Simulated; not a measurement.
# BeZn2Bi2: the cost of one run

Computed with an electronic-structure code (DFT r2SCAN, scalar-relativistic, plane waves, PAW, unless a step's input says otherwise).

1 further run of the same task is left out (set aside as unsound or not needed). Runs told in other sessions of the task aren't counted.

### 1 The system as given

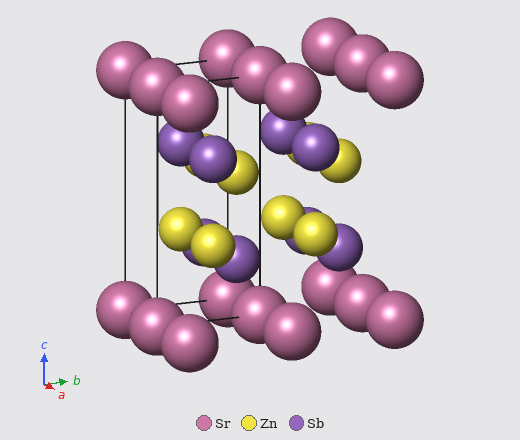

The starting structure, seen slightly off an axis (strontium pink, zinc yellow, antimony purple). 2×2×1 cells are drawn. Atoms on the faces are drawn again on the opposite ones.

Structure file:

```
CELL_PARAMETERS angstrom
4.50690 0.00000 0.00000
-2.25345 3.90309 0.00000
0.00000 0.00000 7.73712
ATOMIC_POSITIONS crystal
Sr 0.00000 0.00000 0.00000
Zn 0.33333 0.66667 0.63329
Zn 0.66667 0.33333 0.36671
Sb 0.33333 0.66667 0.27173
Sb 0.66667 0.33333 0.72827
```

This cell was relaxed beforehand with the same method: volume 27.22 Å³/atom, gap on the mesh none (metal).

### 2 The substitution Sb → Bi, Sr → Be

BeZn2Bi2 starts from the relaxed positions of SrZn2Sb2, with all lengths scaled by 0.922, a guess from tabulated radii.

### 3 Quick check of gap, pressure and forces (BeZn2Bi2)

Input file input.yaml:

```yaml
crystal:
  lattice:
    - [4.1565803332, 0.0, 0.0]
    - [-2.0782901666, 3.5997041614, 0.0]
    - [0.0, 0.0, 7.1357163487]
  atoms:
    - { symbol: Be, position: [0.0, 0.0, 0.0] }
    - { symbol: Zn, position: [0.3333333333, 0.6666666667, 0.6332863704] }
    - { symbol: Zn, position: [0.6666666667, 0.3333333333, 0.3667136296] }
    - { symbol: Bi, position: [0.3333333333, 0.6666666667, 0.271731414] }
    - { symbol: Bi, position: [0.6666666667, 0.3333333333, 0.728268586] }
basis:
  ecutwfc: 500
kpoints:
  mp_grid: { grid: [6, 6, 4] }
hamiltonian:
  xc: r2scan
scf:
  occupations: { method: gaussian, width: 0.1 }
output:
  forces: true
  stress: true
  eigenvalues: true
```

Started as:

```sh
> dft run input.yaml --threads 1 --pin off --max-ram 2560MiB --backend cpu --events-out ev --progress --plain --runs-dir out
```

**Question.** How long does this run take on 1 thread of Arm Neoverse V1, shared host, and how much memory does it need?

About 18 s, with a peak of 0.64 GiB.
